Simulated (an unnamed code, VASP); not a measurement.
# Cross-check of ZnSe (Stilleite) between VASP and the unnamed code

One calculation is typed for both programs; each brings its own data sets and cutoff. How far apart do they land? The cell is a member of a volume series, scaled by 1.015 from a relaxed one, so a pressure remains.

Method: plane waves, with VASP 6.6.1 beside it; single point at HSE06, in the unnamed code.

## Step 1: The starting structure

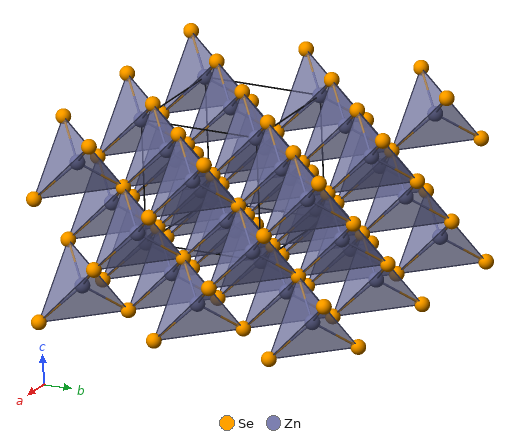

The cell as given, slightly off an axis (selenium orange, zinc blue). 2×2×1 cells are drawn. This picture shows the conventional cell, with its axes. Some periodic images of atoms are drawn too.

## Step 2: unnamed code: single point, HSE06

The unnamed code runs on its default PAW (the set named soft_2) files.

With cell and atoms fixed, the geometry can't cause a difference; cores, projectors, grids and the points listed under the comparison can.

File input.yaml:

```yaml
crystal:
  lattice:
    - [0.0, 2.86759948, 2.86759948]
    - [2.86759948, 0.0, 2.86759948]
    - [2.86759948, 2.86759948, 0.0]
  atoms:
    - { symbol: Se, position: [0.75, 0.75, 0.75] }
    - { symbol: Zn, position: [0.0, 0.0, 0.0] }
hamiltonian:
  xc: { exchange: pbe, correlation: pbe, exx: { coeff: 0.25, omega: 0.2 } }
  pseudopotentials: { kind: paw }
kpoints:
  mp_grid: { grid: [4, 4, 4] }
scf:
  occupations: { method: gaussian, width: 0.03 }
  n_extra_bands: 4
output:
  forces: true
  stress: true
  eigenvalues: true
  write_density: true
  write_potential: true
  elf: true
  volumetric_format: npy
```

Launch:

```sh
$ dft run input.yaml --threads 4 --pin off --max-ram 9216MiB --backend cpu --events-out ev --progress --plain --runs-dir out
```

Numbers of over 12 decimals in the logs are rounded to 6 here.

The program printed:

```text
Warning: output.stress: scf.convergence.dr2_threshold = 1e-7 eV (the SCF's general default) is looser than the 2e-10 eV advised for a printed stress (1e-10 eV for each atom of the cell: 2). What an SCF threshold leaves in a stress goes as its square root, and in the free energy as the threshold itself, and one threshold admits the most on a small cell: [figures from the program's tests cut] Set scf.convergence.dr2_threshold to 2e-10 eV or tighter. The threshold is an SCF's pass mark: one that does not reach it within its budget of iterations ends unconverged, or closes short of it on a stop that the run arms, and scf.convergence.dr2_threshold's page says what that costs each kind of run
Warning: output.stress: scf.exx.energy_threshold = 1e-6 eV is looser than the 2e-8 eV advised for a stress under a hybrid functional (1e-8 eV for each atom of the cell: 2). Every SCF of the exchange loop can meet its threshold on dr2 while the loop round them stops early: no threshold on dr2 bounds what that leaves in the stress. Set scf.exx.energy_threshold to 2e-8 eV or tighter. The threshold is the loop's pass mark: a loop that does not reach it within its budget of cycles ends unconverged, and scf.exx.energy_threshold's page has the law
scf.n_extra_bands = 4 over 14 filled bands (N_el = 28.0): the run solves 18 bands
Engine: dft, aarch64-unknown-linux-gnu
Pseudopotentials: kind: paw
Pseudopotential: Se, paw, valence charge 16, recommended cutoff 420 eV (normal), Se.paw
Pseudopotential: Zn, paw, valence charge 12, recommended cutoff 420 eV (normal), Zn.paw
Functional definition: unnamed
  parameter a_1 = 0.25
  parameter omega_1 = 0.2/angstrom
  exchange = pbe_x + (-a_1)*pbe_x_sr(omega_1) + a_1*exact_x_sr(omega_1)
  correlation = pbe_c
Crystal: 2 atoms, lattice volume = 47.161 Å³
Basis set: ecut = 420 eV, 941 PW (Γ), exchange–correlation on 60×60×60 points (8 copies of the dense FFT grid, shifted against one another)
Bands: 18, of which v1, the nominal top of the filled ones, is band 14 counted from 1 (13 counted from 0)
Symmetry: 24 space group operations
Space group: F-43m (ITA 216), of the structure as read, at distance tolerance 3.6e-5 Å
k-points: 8 of 64 (time reversal used)
Non-local potential: Se, projectors of the file, l = 0: 2, l = 1: 2, l = 2: 3, l = 3: 1
Non-local potential: Zn, projectors of the file, l = 0: 2, l = 1: 2, l = 2: 3, l = 3: 1
PAW form: soft (Blöchl's): semilocal exchange-correlation on the pseudo side does not see the compensation charge
PAW frozen core: Se, regenerated for the run's functional, and the local potential with it (the file was generated under x = pbe(κ = 0.804, μ = 0.219515), c = pbe(β = 0.066725))
PAW frozen core: Zn, regenerated for the run's functional, and the local potential with it (the file was generated under x = pbe(κ = 0.804, μ = 0.219515), c = pbe(β = 0.066725))
PAW one-centre angular grid: Se, 590 points (default); XC on 64 Gauss nodes
PAW one-centre angular grid: Zn, 590 points (default); XC on 64 Gauss nodes
Initial density: superposition of atomic densities (neutral atoms: chi_scale 0, normalization atom), corrected by the library's trained network
Initial wavefunctions: pseudopotential atomic-orbital guess
Functional: x = pbe(κ = 0.804, μ = 0.219515), c = pbe(β = 0.066725), warm-up for x = pbe(κ = 0.804, μ = 0.219515) + 0.25 (exact − pbe) at short range (hse, ω = 0.2 Å⁻¹), c = pbe(β = 0.066725)
SCF iter   1: F=—  HF=-8789.474990 eV  |F-HF|=—  |Δ(HF+E_count)|=         —  Δρ=1.84e-3  dr2=7.78e-4  ethr=1.77e-3  ⟨swp⟩=7.9  Hψ=632  notcnv=0
preconditioner: auto → none  [insulator: Δε(μ)=1.145 eV  Ē_g=11.732 eV  σ=0.030 eV  W_gap=1.00  n_scr=14 (ndim 8)  ℏωp=22.9 eV  f_vac=0.132  D(μ)=0.00/eV (n_scr^D=0)]
SCF iter   2: F=—  HF=-8789.474805 eV  |F-HF|=—  |Δ(HF+E_count)|=   1.85e-4  Δρ=1.01e-3  dr2=3.64e-4  ethr=2.78e-6  ⟨swp⟩=4.4  Hψ=508  notcnv=0
iter 3 solved again at ethr=3.72e-8 eV; its pass at ethr=1.30e-6 eV (dr2=1.04e-5 eV) is discarded
SCF iter   3: F=-8789.474648 eV  HF=-8789.474638 eV  |F-HF|=9.61e-6  |Δ(HF+E_count)|=   1.67e-4  Δρ=2.13e-4  dr2=1.04e-5  ethr=3.72e-8  ⟨swp⟩=2.1  Hψ=615  notcnv=0
SCF 1 stopped early in 3 iterations: F = -8789.474648 eV  dr2 = 1.04e-5
  greatest PAW one-centre occupation: 1.000 electrons in one spin orbital (limit 2), on the Se atom at site 0 (counted from 0), in its partial waves of l = 2
Initial density: handed on by an earlier stage of this run
Initial wavefunctions: those handed on with the density
Functional: x = pbe(κ = 0.804, μ = 0.219515) + 0.25 (exact − pbe) at short range (hse, ω = 0.2 Å⁻¹), c = pbe(β = 0.066725)
Exchange kernel: α = 0.2500, screened, ω = 0.2000 Å⁻¹, Wigner–Seitz truncation, v(0) = 1105.2513 eV·Å³, q-mesh 4×4×4, nearest image of the exchange supercell L = 16.22 Å, pair-density grid 15×15×15, without the augmentation charges, whose exchange is taken in its separable form by FFT convolution over the k-point mesh (sized by the pseudopotential files, 24×24×24 at the most), smooth part of the exact exchange by density-matrix convolution
Frozen-core exchange: fock
SCF iter   1: F=—  HF=-8791.157497 eV  |F-HF|=—  |Δ(HF+E_count)|=         —  Δρ=1.98e-2  dr2=9.41e-2  ethr=3.73e-7  ⟨swp⟩=6.1  Hψ=726  notcnv=0
preconditioner: auto → none  [insulator: Δε(μ)=2.246 eV  Ē_g=14.269 eV  σ=0.030 eV  W_gap=1.00  n_scr=14 (ndim 8)  ℏωp=22.9 eV  f_vac=0.132  D(μ)=0.00/eV (n_scr^D=0)]
SCF iter   2: F=—  HF=-8791.126748 eV  |F-HF|=—  |Δ(HF+E_count)|=   3.07e-2  Δρ=2.71e-3  dr2=5.17e-3  ethr=3.73e-7  ⟨swp⟩=5.0  Hψ=594  notcnv=0
SCF iter   3: F=—  HF=-8791.132120 eV  |F-HF|=—  |Δ(HF+E_count)|=   5.37e-3  Δρ=4.35e-3  dr2=4.08e-3  ethr=3.73e-7  ⟨swp⟩=5.0  Hψ=566  notcnv=0
SCF iter   4: F=—  HF=-8791.131742 eV  |F-HF|=—  |Δ(HF+E_count)|=   3.78e-4  Δρ=1.74e-3  dr2=6.41e-4  ethr=3.73e-7  ⟨swp⟩=4.0  Hψ=408  notcnv=0
SCF iter   5: F=—  HF=-8791.132683 eV  |F-HF|=—  |Δ(HF+E_count)|=   9.41e-4  Δρ=7.52e-4  dr2=1.36e-4  ethr=3.73e-7  ⟨swp⟩=4.0  Hψ=361  notcnv=0
SCF iter   6: F=-8791.132608 eV  HF=-8791.132609 eV  |F-HF|=2.57e-7  |Δ(HF+E_count)|=   7.46e-5  Δρ=1.46e-5  dr2=6.03e-6  ethr=3.73e-7  ⟨swp⟩=4.0  Hψ=354  notcnv=0
SCF 2 stopped early in 6 iterations: F = -8791.132608 eV  dr2 = 6.03e-6
hybrid outer 1: dexx = +1.244e-2 eV, tail = 7.72e-5 eV
Exchange kernel: α = 0.2500, screened, ω = 0.2000 Å⁻¹, Wigner–Seitz truncation, v(0) = 1105.2513 eV·Å³, q-mesh 4×4×4, nearest image of the exchange supercell L = 16.22 Å, pair-density grid 15×15×15, without the augmentation charges, whose exchange is taken in its separable form by FFT convolution over the k-point mesh (sized by the pseudopotential files, 24×24×24 at the most), smooth part of the exact exchange by density-matrix convolution
Frozen-core exchange: fock
SCF iter   1: F=—  HF=-8791.132253 eV  |F-HF|=—  |Δ(HF+E_count)|=         —  Δρ=9.82e-5  dr2=2.69e-6  ethr=1.38e-6  ⟨swp⟩=3.2  Hψ=322  notcnv=0
preconditioner: auto → none  [insulator: Δε(μ)=2.295 eV  Ē_g=13.999 eV  σ=0.030 eV  W_gap=1.00  n_scr=14 (ndim 8)  ℏωp=22.9 eV  f_vac=0.135  D(μ)=0.00/eV (n_scr^D=0)]
SCF iter   2: F=—  HF=-8791.132254 eV  |F-HF|=—  |Δ(HF+E_count)|=   3.33e-7  Δρ=3.15e-5  dr2=3.24e-7  ethr=8.83e-9  ⟨swp⟩=4.0  Hψ=441  notcnv=0
SCF iter   3: F=—  HF=-8791.132254 eV  |F-HF|=—  |Δ(HF+E_count)|=   8.88e-7  Δρ=2.42e-5  dr2=1.52e-7  ethr=6.05e-10  ⟨swp⟩=4.0  Hψ=413  notcnv=0
SCF iter   4: F=—  HF=-8791.132254 eV  |F-HF|=—  |Δ(HF+E_count)|=   3.37e-8  Δρ=8.32e-6  dr2=1.61e-8  ethr=4.83e-10  ⟨swp⟩=3.0  Hψ=273  notcnv=0
SCF iter   5: F=-8791.132254 eV  HF=-8791.132254 eV  |F-HF|=1.08e-9  |Δ(HF+E_count)|=  5.49e-10  Δρ=2.46e-6  dr2=3.62e-9  ethr=4.97e-11  ⟨swp⟩=3.0  Hψ=344  notcnv=0
SCF 3 converged in 5 iterations: F = -8791.132254 eV  dr2 = 3.62e-9
  Residual-converged pass: ⟨swp⟩=3.1  Hψ=333  notcnv=0  max |occ|·‖R‖ = 2.3e-6 eV (tolerance 2.4e-6 eV)  dr2=3.63e-9  dr2_onsite=6.31e-10  max |Δocc| = 0.0e0
hybrid outer 2: dexx = +9.759e-7 eV, tail = 4.36e-8 eV, Δε = 3.53e-3 eV (about 1.30e-4 eV left of the loop's levels)
hybrid SCF converged: 2 outer / 11 inner (+3 warm-up), last move |dexx| = 9.76e-7 eV, tail = 4.36e-8 eV
Stability not checked: this state was not tested for a lower state beside it, because the functional holds exact exchange (a hybrid, or Hartree-Fock), whose exchange loop this test does not read (fock_operator; see scf.lower_state_search)
Free energy (F): -8791.132254 eV
Frozen-core exchange: fock
Harris-Foulkes:  -8791.132254 eV  (|F-HF|=1.08e-9)
Internal energy: -8791.132254 eV  (E = F + TS)
E sigma→0 (E₀):  -8791.132254 eV
Fermi energy:    6.812278 eV
--- Per-component energies (eV) ---
  E_band       = -465.355861
  E_kinetic    = 248.381868
  E_local      = -4455.419166  (includes V_loc(G=0)·N_el)
  E_nonlocal   = 22.752045
  E_hartree    = 2066.709042
  E_xc         = -191.690288
  E_vxc        = -119.403297  (∫ρ·V_xc dr)
  E_exx        = -110.543056  (= α·E_x^exact, valence–valence)
  E_paw        = -3682.021086  (= ΣΔE_a)
  E_vpaw       = -73.996587  (= ΣTr[D̂ρ^β])
  E_aug_tail   = -0.000938  (compensation charges beyond the density's cutoff)
  E_ewald      = -2688.871960
  E_core_change = -0.428717  (= ΣΔE_core)
  E_smearing   = -0.000000  (= −TS)
  E_closure    = 0.000002  (closes the sum)
  Σ components = -8791.132254   (vs F -8791.132254, Δ=0.00e0)
--- Forces (eV/Å), atoms counted from 1 ---
  atom   1  Se     0.00000000    -0.00000000    -0.00000000
  atom   2  Zn    -0.00000000     0.00000000     0.00000000
  max |Σ_I F_I| component: 2.54e-16 eV/Å
--- Stress (GPa, compression-positive) ---
       -0.809024      -0.000000      -0.000000
       -0.000000      -0.809024       0.000000
       -0.000000       0.000000      -0.809024
  P = ⅓ Tr σ = -0.8090 GPa (-8.090 kbar)
--- Band table (eV; the first three rows and the last of 8) ---
  k-point 0: bands = [... 10 lower, -2.2060, 5.6644, 5.6644, 5.6644, 7.9597, 12.6334, 12.6334, 12.6334]
  k-point 1: bands = [... 10 lower, -2.2064, 2.5431, 5.1963, 5.1963, 9.4648, 13.2689, 13.2689, 13.3112]
  k-point 2: bands = [... 10 lower, -2.0352, 0.3665, 4.8046, 4.8046, 9.2696, 13.1769, 13.1769, 15.3121]
  k-point 7: bands = [... 10 lower, -1.8949, 0.9281, 2.8251, 3.0580, 12.1070, 12.3989, 13.7976, 14.4418]
```

Run time: 5.7 s. Hardware: 4 threads of Arm Neoverse V1, shared host; peak memory 0.73 GiB.

The run ends at a pressure of -0.81 GPa.

(Continued in part 2 of 2.)

[Lines on the potential files, build, host, timing and source positions are cut from VASP's logs without a mark.]

[Logs are printed without paths, hosts, clocks, repeated set-up lines and the standing remarks that a program may print on its own settings, such as how far it seeks lower states.]

[Hosts, paths, dates, database ids (printed as entryN), source tags and the programs' standing remarks are cut or masked in the printed files.]
